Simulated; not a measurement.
# CH$_{2}$FSi$_{2}$ (charge +1): geometry relaxation

The run: geometry relaxation of CH$_{2}$FSi$_{2}$, charge +1. Method and program: RKS PBE-D4/def2-SVP.

Figures and captions count atoms from 1; the log counts them from 0 in places.

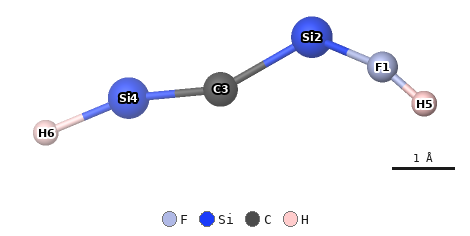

*The structure as given in the input (ball-and-stick view, seen at a tilt; atoms are numbered from 1 in the order of the input).*

Bond lengths as drawn: C–Si 1.62 to 1.71 Å, F–H 0.91 Å, F–Si 1.55 Å and H–Si 1.47 Å.

The input:
```yaml
crystal:
  periodic: [false, false, false]
  atoms:
    - {symbol: F, position_ang: [-0.801936, -2.344731, 0.863777]}
    - {symbol: Si, position_ang: [-0.512429, -0.819974, 0.881646]}
    - {symbol: C, position_ang: [0.180684, -0.060929, -0.485070]}
    - {symbol: Si, position_ang: [0.725668, 1.290087, -1.187177]}
    - {symbol: H, position_ang: [-0.456183, -3.182705, 0.943500]}
    - {symbol: H, position_ang: [1.311764, 2.149785, -2.230206]}
basis:
  gaussian: {orbitals: def2-SVP}
total_charge: 1
hamiltonian: {xc: pbe, dispersion: d4}
relax: {f_tol: 0.03, max_steps: 250}
```

Launch command:
```bash
dft run in.yaml --threads 2 --pin off --events-out ev --progress --plain --max-ram 4352MiB
```

Output:
```
Functional definition: PBE
  name "PBE"
  cite "Perdew, Burke & Ernzerhof, Phys. Rev. Lett. 77, 3865 (1996) doi:10.1103/PhysRevLett.77.3865"
  parent pbe
  parameter kappa = 0.804
  parameter beta = 0.06672455060314922
  exchange = pbe_x(kappa = kappa, mu = beta*pi^2/3)
  correlation = pbe_c(beta = beta)
814 factors; their error is unknown
mean field evaluation 1: about -19477.5090 eV, gradient 1.1e2 eV
mean field evaluation 2: about -19333.7474 eV, gradient 1.9e2 eV
mean field evaluation 4: about -19472.1782 eV, gradient 7.2e1 eV
mean field evaluation 8: about -19507.7497 eV, gradient 1.1e0 eV
mean field evaluation 16: about -19507.6860 eV, gradient 1.6e-3 eV
mean field -19507.68595445 eV, -716.8942360414 hartree, gradient 6.9e-5 eV, S^2 0.000000; 0 other end points of the search recorded, 0 dependent functions left out
the calculation of the forces begins
reference -19507.68598868 eV, -716.8942372994 hartree; 22, 22 occupied and 52, 52 virtual orbitals, 814 factors
relax step   1: F+E_penalty+E_count = -19507.81640256 eV  Δ(F+E_penalty+E_count) = +0.000e0 eV  max|allowed force component| = 1.004e1 eV/Å  Δτ_max = 0.0000 Å  (29 SCF iters, accepted)
these checks for a lower state are left out or cut short: starts, cluster_reference, orbital_swaps, neighbouring_geometries, increment
814 factors; their error is unknown
mean field -19508.93600395 eV, -716.9401745134 hartree, gradient 1.5e-5 eV, S^2 0.000000; 0 other end points of the search recorded, 0 dependent functions left out
the calculation of the forces begins
reference -19508.93603759 eV, -716.9401757496 hartree; 22, 22 occupied and 52, 52 virtual orbitals, 814 factors
relax step   2: F+E_penalty+E_count = -19509.06567019 eV  Δ(F+E_penalty+E_count) = -1.249e0 eV  max|allowed force component| = 6.119e0 eV/Å  Δτ_max = 0.1557 Å  (35 SCF iters, accepted)
these checks for a lower state are left out or cut short: starts, cluster_reference, orbital_swaps, neighbouring_geometries, increment
814 factors; their error is unknown
mean field evaluation 32: about -19509.7664 eV, gradient 6.6e-2 eV
mean field -19509.76639755 eV, -716.9706909154 hartree, gradient 1.5e-5 eV, S^2 0.000000; 0 other end points of the search recorded, 0 dependent functions left out
the calculation of the forces begins
reference -19509.76643114 eV, -716.9706921497 hartree; 22, 22 occupied and 52, 52 virtual orbitals, 814 factors
relax step   3: F+E_penalty+E_count = -19509.89550193 eV  Δ(F+E_penalty+E_count) = -8.298e-1 eV  max|allowed force component| = 3.196e0 eV/Å  Δτ_max = 0.1942 Å  (35 SCF iters, accepted)
these checks for a lower state are left out or cut short: starts, cluster_reference, orbital_swaps, neighbouring_geometries, increment
814 factors; their error is unknown
mean field -19510.08195191 eV, -716.9822873243 hartree, gradient 2.6e-5 eV, S^2 0.000000; 0 other end points of the search recorded, 0 dependent functions left out
the calculation of the forces begins
reference -19510.08198612 eV, -716.9822885814 hartree; 22, 22 occupied and 52, 52 virtual orbitals, 814 factors
relax step   4: F+E_penalty+E_count = -19510.21271895 eV  Δ(F+E_penalty+E_count) = -3.172e-1 eV  max|allowed force component| = 1.323e0 eV/Å  Δτ_max = 0.1999 Å  (33 SCF iters, accepted)
these checks for a lower state are left out or cut short: starts, cluster_reference, orbital_swaps, neighbouring_geometries, increment
814 factors; their error is unknown
mean field -19510.16112546 eV, -716.9851968986 hartree, gradient 1.5e-5 eV, S^2 0.000000; 0 other end points of the search recorded, 0 dependent functions left out
the calculation of the forces begins
reference -19510.16115942 eV, -716.9851981465 hartree; 22, 22 occupied and 52, 52 virtual orbitals, 814 factors
relax step   5: F+E_penalty+E_count = -19510.29133743 eV  Δ(F+E_penalty+E_count) = -7.862e-2 eV  max|allowed force component| = 5.005e-1 eV/Å  Δτ_max = 0.1583 Å  (35 SCF iters, accepted)
these checks for a lower state are left out or cut short: starts, cluster_reference, orbital_swaps, neighbouring_geometries, increment
814 factors; their error is unknown
mean field -19510.18226936 eV, -716.9859739223 hartree, gradient 1.4e-5 eV, S^2 0.000000; 0 other end points of the search recorded, 0 dependent functions left out
the calculation of the forces begins
reference -19510.18230330 eV, -716.9859751696 hartree; 22, 22 occupied and 52, 52 virtual orbitals, 814 factors
relax step   6: F+E_penalty+E_count = -19510.31549170 eV  Δ(F+E_penalty+E_count) = -2.415e-2 eV  max|allowed force component| = 3.501e-1 eV/Å  Δτ_max = 0.1742 Å  (35 SCF iters, accepted)
these checks for a lower state are left out or cut short: starts, cluster_reference, orbital_swaps, neighbouring_geometries, increment
814 factors; their error is unknown
mean field evaluation 64: about -19510.2110 eV, gradient 2.2e-4 eV
mean field -19510.21102768 eV, -716.9870307712 hartree, gradient 1.9e-5 eV, S^2 0.000000; 0 other end points of the search recorded, 0 dependent functions left out
the calculation of the forces begins
reference -19510.21106169 eV, -716.9870320211 hartree; 22, 22 occupied and 52, 52 virtual orbitals, 814 factors
relax step   7: F+E_penalty+E_count = -19510.34302721 eV  Δ(F+E_penalty+E_count) = -2.754e-2 eV  max|allowed force component| = 2.006e-1 eV/Å  Δτ_max = 0.0732 Å  (30 SCF iters, accepted)
these checks for a lower state are left out or cut short: starts, cluster_reference, orbital_swaps, neighbouring_geometries, increment
814 factors; their error is unknown
mean field -19510.21198071 eV, -716.9870657944 hartree, gradient 1.3e-5 eV, S^2 0.000000; 0 other end points of the search recorded, 0 dependent functions left out
the calculation of the forces begins
reference -19510.21201473 eV, -716.9870670446 hartree; 22, 22 occupied and 52, 52 virtual orbitals, 814 factors
relax step   8: F+E_penalty+E_count = -19510.34397525 eV  Δ(F+E_penalty+E_count) = -9.480e-4 eV  max|allowed force component| = 1.903e-1 eV/Å  Δτ_max = 0.0064 Å  (31 SCF iters, accepted)
these checks for a lower state are left out or cut short: starts, cluster_reference, orbital_swaps, neighbouring_geometries, increment
814 factors; their error is unknown
mean field -19510.22634805 eV, -716.9875937846 hartree, gradient 1.0e-5 eV, S^2 0.000000; 0 other end points of the search recorded, 0 dependent functions left out
the calculation of the forces begins
reference -19510.22638223 eV, -716.9875950407 hartree; 22, 22 occupied and 52, 52 virtual orbitals, 814 factors
relax step   9: F+E_penalty+E_count = -19510.35868550 eV  Δ(F+E_penalty+E_count) = -1.471e-2 eV  max|allowed force component| = 5.094e-1 eV/Å  Δτ_max = 0.1946 Å  (30 SCF iters, accepted)
these checks for a lower state are left out or cut short: starts, cluster_reference, orbital_swaps, neighbouring_geometries, increment
814 factors; their error is unknown
mean field -19510.23412925 eV, -716.9878797383 hartree, gradient 9.6e-6 eV, S^2 0.000000; 0 other end points of the search recorded, 0 dependent functions left out
the calculation of the forces begins
reference -19510.23416273 eV, -716.9878809686 hartree; 22, 22 occupied and 52, 52 virtual orbitals, 814 factors
relax step  10: F+E_penalty+E_count = -19510.36756613 eV  Δ(F+E_penalty+E_count) = -8.881e-3 eV  max|allowed force component| = 1.938e-1 eV/Å  Δτ_max = 0.1758 Å  (30 SCF iters, accepted)
these checks for a lower state are left out or cut short: starts, cluster_reference, orbital_swaps, neighbouring_geometries, increment
814 factors; their error is unknown
mean field -19510.23951194 eV, -716.9880775484 hartree, gradient 2.4e-5 eV, S^2 0.000000; 0 other end points of the search recorded, 0 dependent functions left out
the calculation of the forces begins
reference -19510.23954543 eV, -716.9880787791 hartree; 22, 22 occupied and 52, 52 virtual orbitals, 814 factors
relax step  11: F+E_penalty+E_count = -19510.37299931 eV  Δ(F+E_penalty+E_count) = -5.433e-3 eV  max|allowed force component| = 9.583e-2 eV/Å  Δτ_max = 0.0351 Å  (29 SCF iters, accepted)
these checks for a lower state are left out or cut short: starts, cluster_reference, orbital_swaps, neighbouring_geometries, increment
814 factors; their error is unknown
mean field evaluation 96: about -19510.3082 eV, gradient 1.3e0 eV
mean field -19510.24058467 eV, -716.9881169706 hartree, gradient 1.1e-5 eV, S^2 0.000000; 0 other end points of the search recorded, 0 dependent functions left out
the calculation of the forces begins
reference -19510.24061806 eV, -716.9881181978 hartree; 22, 22 occupied and 52, 52 virtual orbitals, 814 factors
relax step  12: F+E_penalty+E_count = -19510.37410230 eV  Δ(F+E_penalty+E_count) = -1.103e-3 eV  max|allowed force component| = 2.884e-2 eV/Å  Δτ_max = 0.0234 Å  (30 SCF iters, accepted)
```

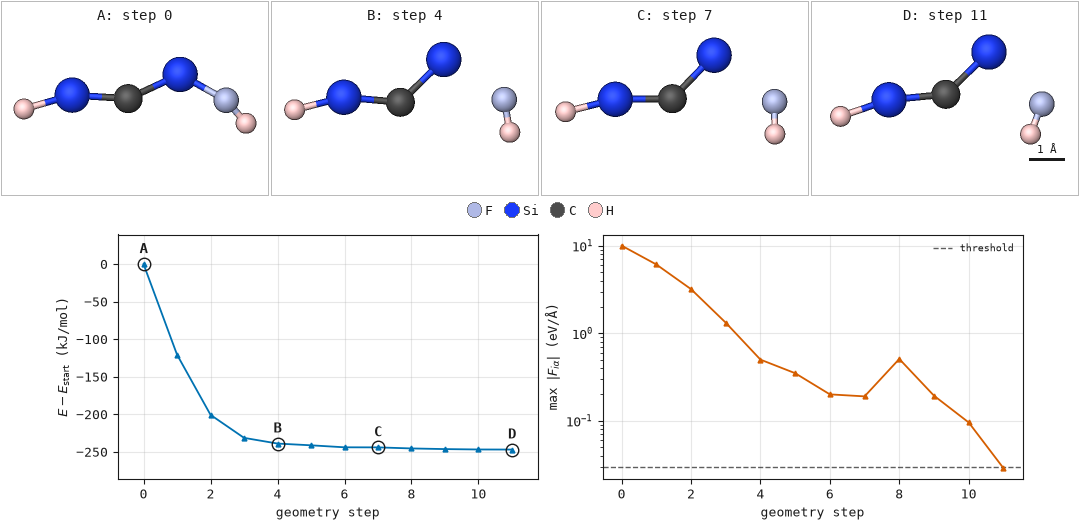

*Frames of the relaxation (ball-and-stick view, seen at a tilt) above the curves, on which the letters mark them (the first geometry is step 0 here and step 1 in the log).*

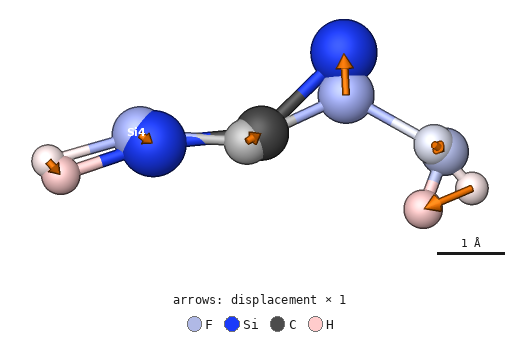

*Start (faint) and end (solid) with the displacements as orange arrows, at true length (ball-and-stick view, seen at a tilt). The two geometries are laid on each other by the best rigid fit.*

The largest move after the best rigid fit is that of H5, 0.85 Å. Largest moves by element: H 0.85 Å, Si 0.65 Å, C 0.27 Å, F 0.26 Å. Distances before and after: F1–Si2 1.552 → 2.143 Å, Si2–C3 1.710 → 1.784 Å, F1–H5 0.910 → 0.952 Å, C3–Si4 1.617 → 1.655 Å. Bonds break: F1–Si2 (1.55 → 2.14 Å). Among the angles that change: C3–Si4–H6 158.3° → 166.5°, Si2–C3–Si4 148.7° → 141.2°. Over 11 geometry steps the energy falls by 246.8 kJ/mol. Largest force component: 10 eV/Å at the start, 0.029 eV/Å at the end. (Atoms are counted from 1 in the order of the input.)

```
814 factors; their error is unknown
mean field -19510.24058467 eV, -716.9881169706 hartree, gradient 1.1e-5 eV, S^2 0.000000; 1 other end points of the search recorded, 0 dependent functions left out
the calculation of the forces begins
reference -19510.24061806 eV, -716.9881181978 hartree; 22, 22 occupied and 52, 52 virtual orbitals, 814 factors
Total energy: -19510.37413569 eV, -716.9930248800 hartree
Atom 0 at    -0.680975    -2.521641     1.012143 Å, force     0.018562     0.004408    -0.028838 eV/Å
Atom 1 at    -0.863810    -0.398262     1.239684 Å, force    -0.003010    -0.006629     0.003889 eV/Å
Atom 2 at     0.091507    -0.157912    -0.247590 Å, force     0.000805     0.003947     0.008163 eV/Å
Atom 3 at     0.704465     1.044304    -1.205514 Å, force     0.005783     0.022603    -0.020369 eV/Å
Atom 4 at    -0.180909    -2.794913     0.248992 Å, force    -0.013496     0.002281     0.019111 eV/Å
Atom 5 at     1.377291     1.859956    -2.261245 Å, force    -0.008644    -0.026611     0.018044 eV/Å
Dipole moment:     0.381687     0.382199    -0.589675 e Å
```

Trajectory as extended XYZ (Å, eV, eV/Å), 12 frames, from step=1 to step=12:
```
6
Properties=species:S:1:pos:R:3:forces:R:3 step=1 energy=-19507.81640
F    -0.8019   -2.3447    0.8638   -2.7452  -6.1552  -1.2375
Si   -0.5124   -0.8200    0.8816    0.4104  10.0449   3.2876
C     0.1807   -0.0609   -0.4851    0.4418  -1.3553  -1.5263
Si    0.7257    1.2901   -1.1872    0.3895   0.9017  -0.5532
H    -0.4562   -3.1827    0.9435    1.4145  -3.7185   0.1238
H     1.3118    2.1498   -2.2302    0.0889   0.2824  -0.0944
6
Properties=species:S:1:pos:R:3:forces:R:3 step=2 energy=-19509.06567
F    -0.8105   -2.3607    0.8655   -0.7164  -5.1314  -0.7742
Si   -0.5816   -0.7246    0.9834   -0.0366   6.1187   2.0404
C     0.1749   -0.0585   -0.4452    0.3086  -0.8234  -0.7724
Si    0.7347    1.2703   -1.2189    0.1535   0.2991  -0.2573
H    -0.4025   -3.2360    0.8625    0.2636  -0.6002  -0.2211
H     1.3326    2.1410   -2.2607    0.0273   0.1372  -0.0154
6
Properties=species:S:1:pos:R:3:forces:R:3 step=3 energy=-19509.89550
F    -0.8069   -2.3891    0.8486    0.2865  -3.1963  -0.4032
Si   -0.6606   -0.5895    1.0983    0.2325   2.6403   0.2198
C     0.1868   -0.0842   -0.4078   -0.0812  -0.3236   0.1766
Si    0.7424    1.2280   -1.2488   -0.0477  -0.0561   0.0697
H    -0.3511   -3.2656    0.7725   -0.3859   0.9518  -0.0724
H     1.3370    2.1320   -2.2764   -0.0044  -0.0161   0.0095
6
Properties=species:S:1:pos:R:3:forces:R:3 step=4 energy=-19510.21272
F    -0.8456   -2.4250    0.8806    0.2329  -1.3225  -0.0735
Si   -0.6860   -0.4385    1.0566   -0.0806   0.6729   0.1973
C     0.3535   -0.1881   -0.3706    0.0438   0.2220  -0.2398
Si    0.6674    1.2241   -1.2033    0.1232  -0.2686   0.1214
H    -0.3280   -3.2221    0.6810   -0.2707   0.6611   0.0218
H     1.2863    2.0811   -2.2579   -0.0486   0.0350  -0.0273
6
Properties=species:S:1:pos:R:3:forces:R:3 step=5 energy=-19510.29134
F    -0.8714   -2.5179    1.0061    0.2713  -0.4812  -0.1678
Si   -0.6959   -0.4187    1.0355   -0.0823   0.3596   0.1136
C     0.3141   -0.1654   -0.4143   -0.1787  -0.5005   0.2698
Si    0.7164    1.2142   -1.2217    0.1763   0.2670  -0.2432
H    -0.3135   -3.2028    0.6306   -0.1867   0.2920   0.0529
H     1.2979    2.1222   -2.2497    0.0002   0.0631  -0.0254
6
Properties=species:S:1:pos:R:3:forces:R:3 step=6 energy=-19510.31549
F    -0.7783   -2.5770    1.0432    0.0523   0.0869  -0.0247
Si   -0.7740   -0.2783    1.1029    0.0675  -0.3501  -0.1063
C     0.2276   -0.1671   -0.3701   -0.0541   0.1480   0.0689
Si    0.7234    1.1761   -1.2173   -0.0005  -0.1320   0.0002
H    -0.2887   -3.1737    0.4874   -0.0736   0.2254   0.0646
H     1.3376    2.0516   -2.2596    0.0084   0.0218  -0.0028
6
Properties=species:S:1:pos:R:3:forces:R:3 step=7 energy=-19510.34303
F    -0.7451   -2.5509    1.0829   -0.0321   0.0768   0.0475
Si   -0.7829   -0.3497    1.0896   -0.1321  -0.0816   0.2006
C     0.2037   -0.1544   -0.3691    0.0565  -0.0907  -0.0862
Si    0.7324    1.1462   -1.2435    0.0386   0.0464  -0.0643
H    -0.3094   -3.1267    0.4682    0.0539   0.0374  -0.0799
H     1.3488    2.0671   -2.2417    0.0152   0.0116  -0.0177
6
Properties=species:S:1:pos:R:3:forces:R:3 step=8 energy=-19510.34397
F    -0.7437   -2.5510    1.0811   -0.0355   0.0782   0.0528
Si   -0.7848   -0.3514    1.0941   -0.1253  -0.0765   0.1903
C     0.2003   -0.1517   -0.3653    0.0463  -0.1047  -0.0705
Si    0.7320    1.1444   -1.2437    0.0510   0.0716  -0.0836
H    -0.3067   -3.1229    0.4638    0.0571   0.0331  -0.0848
H     1.3505    2.0641   -2.2435    0.0064  -0.0018  -0.0042
6
Properties=species:S:1:pos:R:3:forces:R:3 step=9 energy=-19510.35869
F    -0.7158   -2.5366    1.0592    0.3414  -0.2893  -0.5094
Si   -0.8278   -0.3772    1.1771   -0.0216  -0.0226   0.0330
C     0.1352   -0.1441   -0.3010    0.0701   0.0798  -0.1111
Si    0.7252    1.0886   -1.2411   -0.0296  -0.0496   0.0483
H    -0.2395   -2.9822    0.3474   -0.3260   0.3620   0.4846
H     1.3704    1.9830   -2.2551   -0.0344  -0.0803   0.0546
6
Properties=species:S:1:pos:R:3:forces:R:3 step=10 energy=-19510.36757
F    -0.6821   -2.4997    1.0045    0.0849  -0.1938  -0.1158
Si   -0.8614   -0.3811    1.2409    0.0711  -0.0594  -0.1135
C     0.0911   -0.1662   -0.2528    0.0080   0.1040   0.0076
Si    0.7145    1.0289   -1.2145    0.0013   0.0836  -0.0293
H    -0.1835   -2.8395    0.2612   -0.1345   0.1658   0.1908
H     1.3691    1.8892   -2.2530   -0.0307  -0.1004   0.0602
6
Properties=species:S:1:pos:R:3:forces:R:3 step=11 energy=-19510.37300
F    -0.6920   -2.5300    1.0194    0.0666   0.0223  -0.0958
Si   -0.8598   -0.3923    1.2307    0.0151  -0.0264  -0.0257
C     0.1100   -0.1602   -0.2499   -0.0205   0.0176   0.0117
Si    0.7007    1.0486   -1.2154    0.0197   0.0078   0.0022
H    -0.1876   -2.8136    0.2614   -0.0544   0.0209   0.0805
H     1.3763    1.8790   -2.2598   -0.0265  -0.0422   0.0271
6
Properties=species:S:1:pos:R:3:forces:R:3 step=12 energy=-19510.37410
F    -0.6810   -2.5216    1.0121    0.0186   0.0044  -0.0288
Si   -0.8638   -0.3983    1.2397   -0.0030  -0.0066   0.0039
C     0.0915   -0.1579   -0.2476    0.0008   0.0039   0.0082
Si    0.7045    1.0443   -1.2055    0.0058   0.0226  -0.0204
H    -0.1809   -2.7949    0.2490   -0.0135   0.0023   0.0191
H     1.3773    1.8600   -2.2612   -0.0086  -0.0266   0.0180
```

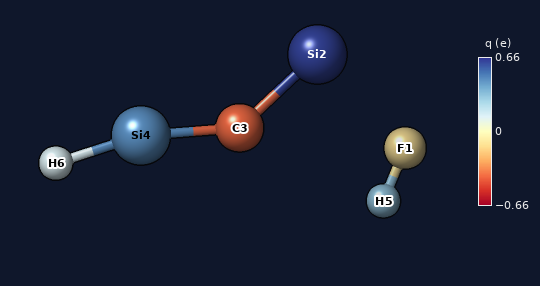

*Mulliken charges, as the colour of each atom (ball-and-stick view, seen on its broad side; atoms are numbered from 1 in the order of the input).*

By element: F −0.12, Si +0.46 to +0.63, C −0.40 and H +0.12 to +0.30 e.

Results in brief:

| quantity | value |
| --- | --- |
| outcome | converged |
| total energy | −19510.3741 eV |
| mean-field energy | −19510.2406 eV |
| dispersion energy | −0.1335 eV |
| SCF solution under orbital rotations | stable |
| largest force (length of the vector) at the end | 0.035 eV/Å |
| hardware | 2 threads of Intel Xeon @ 2.50GHz, 11 GiB of memory available, shared host |
| wall time | 15 s (CPU time 27 s) |
| peak memory | 0.16 GiB |
